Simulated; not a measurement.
# How the atoms sit in AlPO₄

AlPO₄ (space group P3₁21, No. 152); a = 4.979 Å and c = 11.025 Å. This is the relaxed structure, by PBEsol.

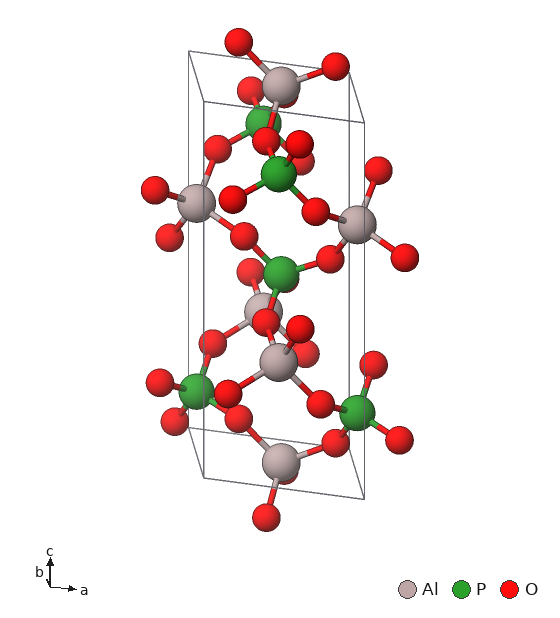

The frame is the conventional cell. Atoms beyond the cell are drawn where they complete the neighbours of those inside.

Around each Al lie four O, at the corners of a tetrahedron, 1.74–1.75 Å away. Around each P lie four O, at the corners of a tetrahedron, 1.54 Å away. No two AlO₄ tetrahedra have an atom in common. No two PO₄ tetrahedra have an atom in common. Each O is bound to one Al and one P. The bonds link all atoms into one three-dimensional net.

With 3 formula units in a cell of 236.7 Å³ the density is 2.57 g/cm³. The structure is taken as given: this run doesn't tell whether it is the form that the compound takes at room conditions.

Cost of the run (cell relaxation, PBEsol, AlPO4, 18 atoms, k-mesh 6×6×3, cutoff 420 eV): 38 s of wall time on 4 threads of Arm Neoverse V2, shared host.
